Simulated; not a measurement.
# Quasiparticle gap of ZnSe (Stilleite)

Aim: the quasiparticle gap of ZnSe (Stilleite), starting from HSE06.

Method: HSE06, then G0W0 on it, plane waves, PAW.

**Experimental background.**

- Gap 2.695 ± 0.003 eV: excitonic gap from free-exciton PL, not corrected for exciton binding; photoluminescence; 300 K; bulk crystal (Bridgman-grown crystal, polished and etched) (“Alloy Disordering Effects on the Thermal Conductivity and Energy Gap Temperature Dependence of Cd1−xZnxSe Ternary Crystals Grown by the Bridgman Method”, 2023, pmc:10253836).

Most raw output is cut from this account.

In doubt: masses and optical values from hybrid runs of this build are listed as unsure (step 3), which bears on the screening that GW takes from such a start.

## 1. Starting point

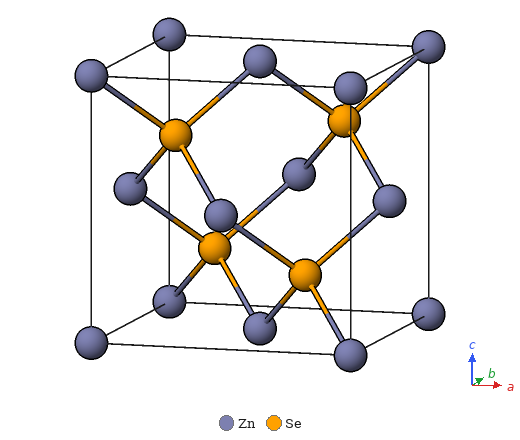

Start, viewed slightly off an axis; zinc blue, selenium orange. This picture shows the conventional cell, with its axes. Bonds to atoms that aren't drawn are left out. Some periodic images of atoms are drawn too.

The cell and positions come from the Crystallography Open Database and are kept as given unless a step says otherwise.

## 2. HSE06 levels on the mesh and at the corners of the zone

HSE06 mixes in a quarter of exact exchange at short range. Exchange couples all pairs of k points, which makes a full band path dear, so levels are read on the mesh and at chosen points.

This step: DFT, HSE06, plane waves, PAW; PAW set soft_1.

The input, input.yaml:

```yaml
crystal:
  lattice:
    - [0.0, 2.8338, 2.8338]
    - [2.8338, 0.0, 2.8338]
    - [2.8338, 2.8338, 0.0]
  atoms:
    - { symbol: Zn, position: [0.0, 0.0, 0.0] }
    - { symbol: Se, position: [0.25, 0.25, 0.25] }
kpoints:
  mp_grid: { grid: [4, 4, 4] }
  band_path:
    path:
      - [0.0, 0.0, 0.0]
      - [-0.5, -0.5, 0.0]
      - [-0.375, -0.375, 0.25]
      - [-0.375, 0.0, 0.375]
      - [0.0, 0.0, 0.5]
      - [-0.5, -0.25, 0.25]
    npoints: 1
hamiltonian:
  xc: hse06
  pseudopotentials: { kind: paw, paw: { folder: soft_1 } }
scf:
  occupations: { method: fixed }
  n_extra_bands: 4
output:
  eigenvalues: true
  write_density: true
  write_potential: true
  elf: true
  volumetric_format: npy
```

Launch:

```
$ dft run input.yaml --threads 3 --pin off --max-ram 92160MiB --backend cuda --events-out ev --progress --plain --runs-dir out --devices 1 --max-vram 13GiB
```

Wall time 18 s (1 × NVIDIA H100 80GB HBM3 (shared by 6 runs) with 3 threads of AMD EPYC 7R13 (Zen 3), shared host); peak memory 1 GiB; 13 s of CPU time.

This step gave:

| Quantity | Value |
| --- | --- |
| gap | 2.434 eV |
| valence top at | Γ |
| conduction bottom at | Γ |
| least direct gap | 2.434 eV |
| exact-exchange fraction | 0.25 |

The gap is direct, at Γ.

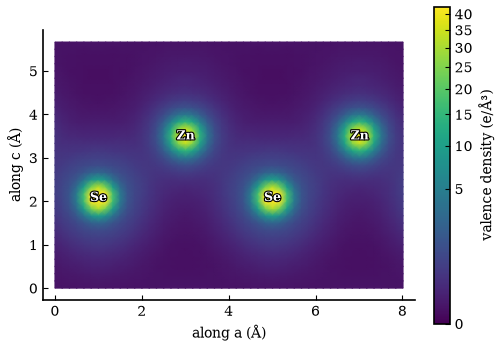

Valence density in the ac plane of a cell with a along [110], b along [-110] and c along [001] of the cube at fractional y = 0.000, with atoms of Zn and Se within 0.2 Å of it. It is the smooth field of the valence electrons, not physical close to the nuclei. The map starts off the cell's origin, so that atoms lie inside it. The colour scale is stretched toward low values.

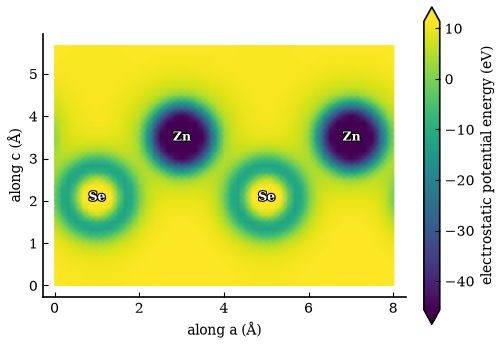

Electrostatic potential energy in the ac plane of a cell with a along [110], b along [-110] and c along [001] of the cube at fractional y = 0.000, with atoms of Zn and Se within 0.2 Å of it. With pseudopotentials it is smooth inside the atoms' cores, unlike the true potential. The map starts off the cell's origin, so that atoms lie inside it.

## 3. The quasiparticle correction

Now the one-shot GW correction: screening in the RPA, then the self-energy of the levels asked for. This step takes hard PAW files.

This step: G0W0 on HSE06, plane waves, PAW.

The input, input.yaml:

```yaml
crystal:
  lattice:
    - [0.0, 2.8338, 2.8338]
    - [2.8338, 0.0, 2.8338]
    - [2.8338, 2.8338, 0.0]
  atoms:
    - { symbol: Zn, position: [0.0, 0.0, 0.0] }
    - { symbol: Se, position: [0.25, 0.25, 0.25] }
kpoints:
  mp_grid: { grid: [8, 8, 8] }
hamiltonian:
  xc: hse06
  pseudopotentials: { kind: paw, source: dft }
scf:
  occupations: { method: fixed }
gw:
  n_empty_bands: 408
  ecut_chi: 250
  qp_bands: [v2, c2]
  qp_kpoints: band_edges
  screening: { model: contour_deformation }
```

The job ended after 3.7 min (1 × NVIDIA H100 80GB HBM3 (shared by 6 runs) with 3 threads; peak memory 6.1 GiB; 6.4 min of CPU time).

This step gave:

| Property | Result |
| --- | --- |
| bands summed | 426 |
| RPA ε∞ on this mesh (eigenvalues) | 5.234, 5.234, 5.234 |
| plane waves in the screening matrix | 411 |
| q-points in the mesh | 512 |
| G0W0 gap on the mesh | 2.910 eV |
| k of the valence top | 0, 0, 0 |
| k of the conduction bottom | 0, 0, 0 |
| starting gap on the mesh | 2.414 eV |
| Z at the valence top | 0.8015 |
| Z at the conduction bottom | 0.8275 |
| least direct G0W0 gap on the computed points | 2.910 eV |

The gap on the mesh goes from 2.41 eV to 2.91 eV, a correction of +0.50 eV. Between the two edge states, bare exchange in place of the xc potential would open the gap by 5.85 eV, and correlation takes back 5.36 eV. The start differs from the 2.43 eV found before because mesh and files differ.

Limits: finite bands, cutoff and mesh; no spin-orbit coupling. v1 is the top filled band, c1 the lowest empty one. Levels before and after the correction, in eV, zero at the valence-band top of each column:

|  | conduction bottom | valence top |
| --- | --- | --- |
| HSE06 | 2.41 | 0.00 |
| G0W0 | 2.91 | 0.00 |

|  | level | occupation | energy (eV) |
| --- | --- | --- | --- |
| HSE06 | Γ v2-v1 | 2 | 0.000 |
| HSE06 | Γ c1 | 0 | 2.414 |
| HSE06 | Γ c2 | 0 | 6.952 |
| G0W0 | Γ v2-v1 | 2 | 0.000 |
| G0W0 | Γ c1 | 0 | 2.910 |
| G0W0 | Γ c2 | 0 | 7.541 |

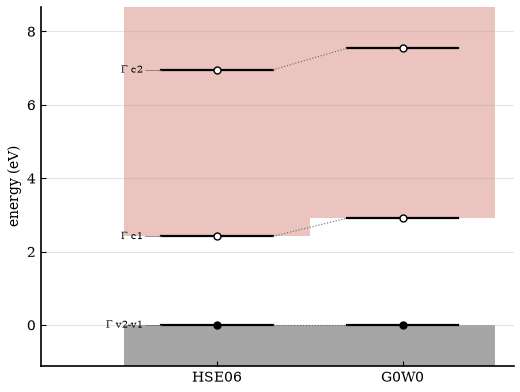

Levels before and after the correction. Shaded: valence and conduction bands. Filled marks are occupied levels, open marks empty ones.

How the two edges are built up, in eV (the quasiparticle level is the starting level plus Σx plus Σc less Vxc):

| run | edge | start | Σx | Σc | Vxc | Z | QP |
| --- | --- | --- | --- | --- | --- | --- | --- |
| G0W0 | valence top | 7.50 | -20.80 | 1.55 | -18.68 | 0.80 | 6.94 |
| G0W0 | conduction bottom | 9.92 | -9.23 | -3.80 | -12.97 | 0.83 | 9.85 |

For a hybrid start, Vxc holds its share of exact exchange.

## 4. Summary of results

```json
{"HSE06 gap": "2.43 eV, direct", "G0W0 gap on the mesh": "2.91 eV, from k = Γ to k = Γ", "GW settings": "8×8×8 mesh, 408 empty bands, screening to 250 eV, hard PAW files", "known limits": "not at the basis limit; no spin-orbit coupling"}
```

In words: G0W0 changes the gap by +0.50 eV, from 2.41 eV to 2.91 eV on the mesh: the valence edge shifts by −0.56 eV and the conduction edge by −0.07 eV on the run's own scale. Z is 0.80 and 0.83 at the edges, as usual for well-defined quasiparticles. The GW step took 3.7 min, about 12 times the 18 s of the HSE06 step. Bands and cutoff are finite, so the gap is not at the basis limit. The miss can reach some tenths of an eV and take either sign; the mesh is an error of its own. Against experiment, by G0W0@HSE06: the direct gap of 2.91 eV lies +0.21 eV from the measured 2.695 ± 0.003 eV (exciton, 300 K, 2023). An exciton line or allowed optical edge lies below the quasiparticle gap by the binding energy; a forbidden edge can push the onset above it. The calculation has static nuclei and no excitons; a measured gap holds zero-point and thermal motion, which mostly lowers it. The many-body steps are scalar-relativistic: spin-orbit coupling is not in them.

[Paths, hosts, dates, memory and timing lines, banners, echoed tables and standing remarks are left out of the program output.]

[Logs are printed without paths, hosts, clocks, repeated set-up lines and the standing remarks that a program may print on its own settings, such as how far it seeks lower states.]

[Runs of the session that timed out or met a known fault of the program may be left out.]

[Cells called generated may have been cut or substituted from an entry of the Crystallography Open Database or the Materials Project.]

[Hosts, paths, dates, database ids (printed as entryN), source tags and the programs' standing remarks are cut or masked in the printed files.]
